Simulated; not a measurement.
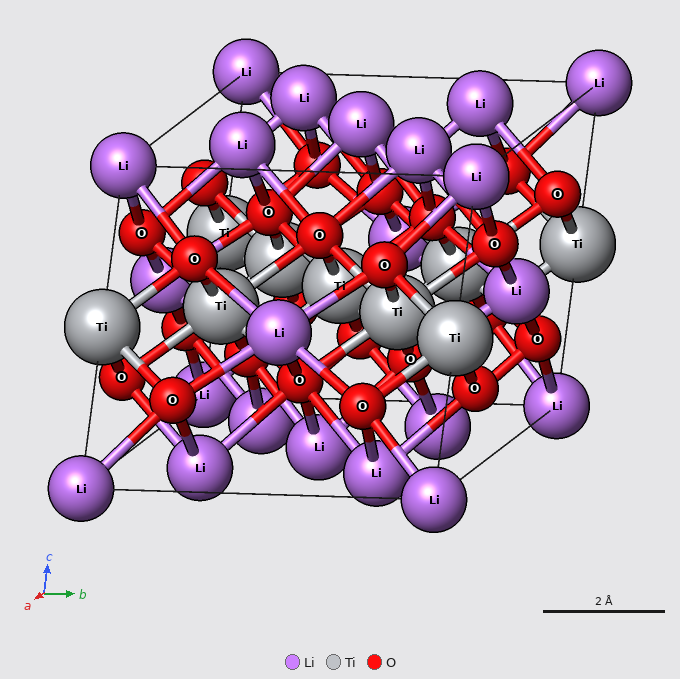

Fig. 1: The structure (ball-and-stick view of the cell 2 times as large as that of the calculation, set on its symmetry axes, seen slightly off an axis).

# Field-gradient calculation, with input and output: Li4Ti3O8 (part 1 of 2)

The run: field-gradient calculation of Li4Ti3O8 (C2/m, 15 atoms in the cell). Method and program: DFT, r2SCAN, plane-wave PAW, default files, scalar-relativistic, frozen cores, no spin polarisation.

The structure derives from a Materials Project entry. It belongs to a series of runs on one base structure; here: functional r2SCAN. Figures and captions count atoms from 1; the log counts them from 0 in places.

### Input file
```yaml
crystal:
  lattice:
    - [5.098226, -2.979544, 0.0]
    - [5.098226, 2.979544, 0.0]
    - [-3.520961, 0.0, 4.867633]
  atoms:
    - { symbol: Li, position: [0.5, 0.5, 0.5] }
    - { symbol: Li, position: [0.0, 0.5, 0.0] }
    - { symbol: Li, position: [0.5, 0.0, 0.0] }
    - { symbol: Li, position: [0.0, 0.0, 0.0] }
    - { symbol: Ti, position: [0.0, 0.5, 0.5] }
    - { symbol: Ti, position: [0.5, 0.0, 0.5] }
    - { symbol: Ti, position: [0.0, 0.0, 0.5] }
    - { symbol: O, position: [0.757291, 0.757291, 0.273949] }
    - { symbol: O, position: [0.749895, 0.749895, 0.719408] }
    - { symbol: O, position: [0.754668, 0.216421, 0.714755] }
    - { symbol: O, position: [0.783579, 0.245332, 0.285245] }
    - { symbol: O, position: [0.245332, 0.783579, 0.285245] }
    - { symbol: O, position: [0.216421, 0.754668, 0.714755] }
    - { symbol: O, position: [0.250105, 0.250105, 0.280592] }
    - { symbol: O, position: [0.242709, 0.242709, 0.726051] }
kpoints:
  mp_grid: { grid: [5, 5, 5] }
scf:
  occupations: { method: fermi_dirac, width: 0.02 }
hamiltonian:
  xc: r2scan
  pseudopotentials: { kind: paw, frozen_core: stored }
output:
  forces: true
  stress: true
  populations: true
  efg: { quadrupole_moments_barn: { Li: -0.0401, Ti: 0.247, O: -0.02558 } }
  write_density: true
  write_potential: true
  elf: true
  volumetric_format: npy
```

Hardware: 1 thread of Intel Xeon (Granite Rapids), 64 GiB of memory available, shared host.

Launch command:
```bash
dft run input.yaml --threads 1 --pin off --max-ram 3072MiB --backend cpu --events-out ev --progress --plain --runs-dir out
```

### The program's output
```
Engine: dft, x86_64-unknown-linux-gnu
Pseudopotentials: kind: paw
Pseudopotential: Li, paw, valence charge 3, recommended cutoff 500 eV (meta_gga), Li.paw
Pseudopotential: Ti, paw, valence charge 12, recommended cutoff 500 eV (meta_gga), Ti.paw
Pseudopotential: O, paw, valence charge 6, recommended cutoff 500 eV (meta_gga), O.paw
Functional definition: r2SCAN
  parameter k0 = 0.174
  parameter k1 = 0.065
  parameter a1 = 4.9479
  exchange = r2scan_x(k0 = k0, k1 = k1, a1 = a1)
  correlation = r2scan_c
Crystal: 15 atoms, lattice volume = 147.882 Å³
Basis set: ecut = 500 eV, 3769 PW (Γ), exchange–correlation on 180×180×180 points (64 copies of the dense FFT grid, shifted against one another)
Bands: 63, of which v1, the nominal top of the filled ones, is band 48 counted from 1 (47 counted from 0)
Symmetry: 4 space group operations
Space group: C2/m (ITA 12), of the structure as read, at distance tolerance 5.3e-5 Å
k-points: 39 of 125
Non-local potential: Li, projectors of the file, l = 0: 3, l = 1: 2, l = 2: 1
Non-local potential: Ti, projectors of the file, l = 0: 3, l = 1: 2, l = 2: 3, l = 3: 1
Non-local potential: O, projectors of the file, l = 0: 2, l = 1: 2, l = 2: 1
PAW form: soft (Blöchl's): semilocal exchange-correlation on the pseudo side does not see the compensation charge
PAW frozen core: Ti, as the file was generated: the input asks for it (`frozen_core: stored`)
PAW frozen core: O, as the file was generated: the input asks for it (`frozen_core: stored`)
PAW one-centre angular grid: Li, 302 points (default); XC on 327 of its mesh's 2665 points in the sphere
PAW one-centre angular grid: Ti, 590 points (default); XC on 160 Gauss nodes
PAW one-centre angular grid: O, 302 points (default); XC on 160 Gauss nodes
Initial density: superposition of atomic densities (neutral atoms: chi_scale 0, normalization atom), corrected by the library's trained network
Initial wavefunctions: pseudopotential atomic-orbital guess
Functional: x = r2scan, c = r2scan; τ floored in thin density (d = 2e-4 eV/Å³)
SCF iter   1: F=—  HF=-12904.730116 eV  |F-HF|=—  |Δ(HF+E_count)|=         —  Δρ=2.32e-2  dr2=1.11e0  dr2_τ=6.78e-1  ethr=1.77e-3  ⟨swp⟩=6.0  Hψ=9190  notcnv=0  defer=103
preconditioner: auto → Resta (q_TF=auto, 2.539 Å⁻¹)  ε∞=5.6  [insulator: Δε(μ)=3.126 eV  Ē_g=11.393 eV  σ=0.020 eV  W_gap=1.00  n_scr=50 (ndim 8)  ℏωp=24.4 eV  f_vac=0.039  D(μ)=0.00/eV (n_scr^D=0)  ε∞_Penn≈5.6]
SCF iter   2: F=—  HF=-12904.933519 eV  |F-HF|=—  |Δ(HF+E_count)|=   2.03e-1  Δρ=1.21e-2  dr2=1.25e-1  dr2_τ=5.60e-2  ethr=1.16e-3  ⟨swp⟩=4.0  Hψ=5297  notcnv=0  defer=234
SCF iter   3: F=—  HF=-12904.918476 eV  |F-HF|=—  |Δ(HF+E_count)|=   1.50e-2  Δρ=3.83e-3  dr2=1.56e-2  dr2_τ=1.06e-3  ethr=1.30e-4  ⟨swp⟩=2.1  Hψ=3649  notcnv=0  defer=234
SCF iter   4: F=—  HF=-12904.918135 eV  |F-HF|=—  |Δ(HF+E_count)|=   3.41e-4  Δρ=1.31e-3  dr2=1.96e-3  dr2_τ=2.96e-4  ethr=1.63e-5  ⟨swp⟩=2.0  Hψ=3452  notcnv=0  defer=234
SCF iter   5: F=—  HF=-12904.918002 eV  |F-HF|=—  |Δ(HF+E_count)|=   1.34e-4  Δρ=2.67e-4  dr2=1.29e-4  dr2_τ=1.07e-5  ethr=2.04e-6  ⟨swp⟩=2.0  Hψ=3553  notcnv=0  defer=234
SCF iter   6: F=—  HF=-12904.918009 eV  |F-HF|=—  |Δ(HF+E_count)|=   7.65e-6  Δρ=1.77e-4  dr2=6.01e-5  dr2_τ=5.81e-6  ethr=1.34e-7  ⟨swp⟩=2.0  Hψ=3435  notcnv=0  defer=234
SCF iter   7: F=—  HF=-12904.918128 eV  |F-HF|=—  |Δ(HF+E_count)|=   1.18e-4  Δρ=4.86e-5  dr2=5.17e-6  dr2_τ=2.97e-7  ethr=6.26e-8  ⟨swp⟩=2.1  Hψ=3487  notcnv=0  defer=234
SCF iter   8: F=—  HF=-12904.918128 eV  |F-HF|=—  |Δ(HF+E_count)|=   9.49e-7  Δρ=4.64e-5  dr2=3.31e-6  dr2_τ=3.48e-7  ethr=5.39e-9  ⟨swp⟩=2.0  Hψ=3471  notcnv=0  defer=234
SCF iter   9: F=—  HF=-12904.918128 eV  |F-HF|=—  |Δ(HF+E_count)|=   4.79e-7  Δρ=1.28e-5  dr2=3.11e-7  dr2_τ=1.75e-8  ethr=3.45e-9  ⟨swp⟩=2.0  Hψ=3446  notcnv=0  defer=234
SCF iter  10: F=-12904.918128 eV  HF=-12904.918128 eV  |F-HF|=5.24e-9  |Δ(HF+E_count)|=   2.83e-8  Δρ=2.45e-6  dr2=1.09e-8  dr2_τ=9.24e-10  ethr=1.04e-10  ⟨swp⟩=14.6  Hψ=15688  notcnv=0
SCF 1 converged in 10 iterations: F = -12904.918128 eV  dr2 = 1.09e-8
  greatest PAW one-centre occupation: 1.000 electrons in one spin orbital (limit 2), on the Ti atom at site 6 (counted from 0), in its partial waves of l = 1
```

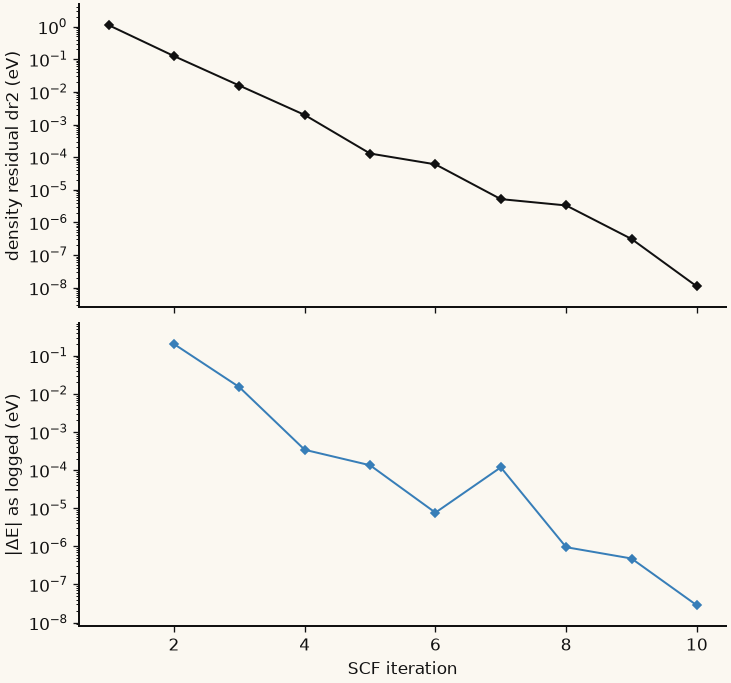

Fig. 2: Convergence of the self-consistent field: density residual dr2 and size of the energy change against the SCF iteration. The residual falls at every step.

```
SCF converged after 10 iterations
Free energy (F): -12904.918128 eV
Harris-Foulkes:  -12904.918128 eV  (|F-HF|=5.24e-9)
Internal energy: -12904.918128 eV  (E = F + TS)
E sigma→0 (E₀):  -12904.918128 eV
Fermi energy:    7.263136 eV
--- Per-component energies (eV) ---
  E_band       = -1124.501285
  E_kinetic    = 2318.773246
  E_local      = -6911.120913  (includes V_loc(G=0)·N_el)
  E_nonlocal   = 249.485844
  E_hartree    = 2666.921198
  E_xc         = -916.839252
  E_vxc        = -1318.058490  (∫ρ·V_xc dr)
  E_paw        = -4528.150700  (= ΣΔE_a)
  E_vpaw       = -884.735531  (= ΣTr[D̂ρ^β])
  E_aug_tail   = 0.008200  (compensation charges beyond the density's cutoff)
  E_vtau       = 87.302767  (kinetic-family band-sum trace: ∫τ·v_τ [+ j·A + Jᵃ·Aᵃ] dr)
  E_ewald      = -5783.995751
  E_smearing   = -0.000000  (= −TS)
  E_closure    = 0.000000  (closes the sum)
  Σ components = -12904.918128   (vs F -12904.918128, Δ=0.00e0)
--- Forces (eV/Å), atoms counted from 1 ---
  atom   1  Li     0.00000000     0.00000000    -0.00000000
  atom   2  Li     0.00000000     0.00000000    -0.00000000
  atom   3  Li     0.00000000     0.00000000     0.00000000
  atom   4  Li     0.00000000     0.00000000     0.00000000
  atom   5  Ti     0.00000000    -0.00000000     0.00000000
  atom   6  Ti     0.00000000    -0.00000000     0.00000000
  atom   7  Ti     0.00000000     0.00000000     0.00000000
  atom   8  O      0.05678525     0.00000000     0.47317509
  atom   9  O      0.25370211    -0.00000000    -0.34250996
  atom  10  O     -0.07347226    -0.25867176    -0.39889563
  atom  11  O      0.07347226    -0.25867176     0.39889563
  atom  12  O      0.07347226     0.25867176     0.39889563
  atom  13  O     -0.07347226     0.25867176    -0.39889563
  atom  14  O     -0.25370211     0.00000000     0.34250996
  atom  15  O     -0.05678525    -0.00000000    -0.47317509
  max |Σ_I F_I| component: 5.55e-17 eV/Å
--- Stress (GPa, compression-positive) ---
       -6.457594       0.000000      -0.397623
        0.000000      -6.008262      -0.000000
       -0.397624      -0.000000      -5.646079
  P = ⅓ Tr σ = -6.0373 GPa (-60.373 kbar)
--- PAW observables at the nuclei: V_zz in 10²¹ V/m², potentials from the cell's mean, atoms counted from 1 ---
  atom   1  Li V_zz =    +0.020356   η = 0.8866   by run symmetry: allowed   C_q = -0.0197 MHz
            electrostatic potential = -171.299137 V   contact ρ = none
  atom   2  Li V_zz =    -0.094249   η = 0.3954   by run symmetry: allowed   C_q = +0.0914 MHz
            electrostatic potential = -170.196996 V   contact ρ = none
  atom   3  Li V_zz =    -0.094249   η = 0.3954   by run symmetry: allowed   C_q = +0.0914 MHz
            electrostatic potential = -170.196996 V   contact ρ = none
  atom   4  Li V_zz =    +0.018758   η = 0.6724   by run symmetry: allowed   C_q = -0.0182 MHz
            electrostatic potential = -171.191031 V   contact ρ = none
  atom   5  Ti V_zz =    +5.305362   η = 0.7114   by run symmetry: allowed   C_q = +31.6859 MHz
            electrostatic potential = -2523.442798 V   contact ρ = none
  atom   6  Ti V_zz =    +5.305362   η = 0.7114   by run symmetry: allowed   C_q = +31.6859 MHz
            electrostatic potential = -2523.442798 V   contact ρ = none
  atom   7  Ti V_zz =    +4.705378   η = 0.1330   by run symmetry: allowed   C_q = +28.1026 MHz
            electrostatic potential = -2524.034308 V   contact ρ = none
  atom   8  O  V_zz =    -2.223109   η = 0.2398   by run symmetry: allowed   C_q = +1.3750 MHz
            electrostatic potential = -621.726611 V   contact ρ = none
  atom   9  O  V_zz =    -3.447409   η = 0.0650   by run symmetry: allowed   C_q = +2.1323 MHz
            electrostatic potential = -622.296945 V   contact ρ = none
  atom  10  O  V_zz =    -1.824768   η = 0.9725   by run symmetry: allowed   C_q = +1.1287 MHz
            electrostatic potential = -622.616323 V   contact ρ = none
  atom  11  O  V_zz =    -1.824768   η = 0.9725   by run symmetry: allowed   C_q = +1.1287 MHz
            electrostatic potential = -622.616323 V   contact ρ = none
  atom  12  O  V_zz =    -1.824768   η = 0.9725   by run symmetry: allowed   C_q = +1.1287 MHz
            electrostatic potential = -622.616323 V   contact ρ = none
  atom  13  O  V_zz =    -1.824768   η = 0.9725   by run symmetry: allowed   C_q = +1.1287 MHz
            electrostatic potential = -622.616323 V   contact ρ = none
  atom  14  O  V_zz =    -3.447409   η = 0.0650   by run symmetry: allowed   C_q = +2.1323 MHz
            electrostatic potential = -622.296945 V   contact ρ = none
  atom  15  O  V_zz =    -2.223109   η = 0.2398   by run symmetry: allowed   C_q = +1.3750 MHz
            electrostatic potential = -621.726611 V   contact ρ = none
```

The run behind this (15 atoms in its input) needed 28 s (wall time) on one thread of Intel Xeon 6975P-C (Granite Rapids). The machine was shared, and the program was a development build.
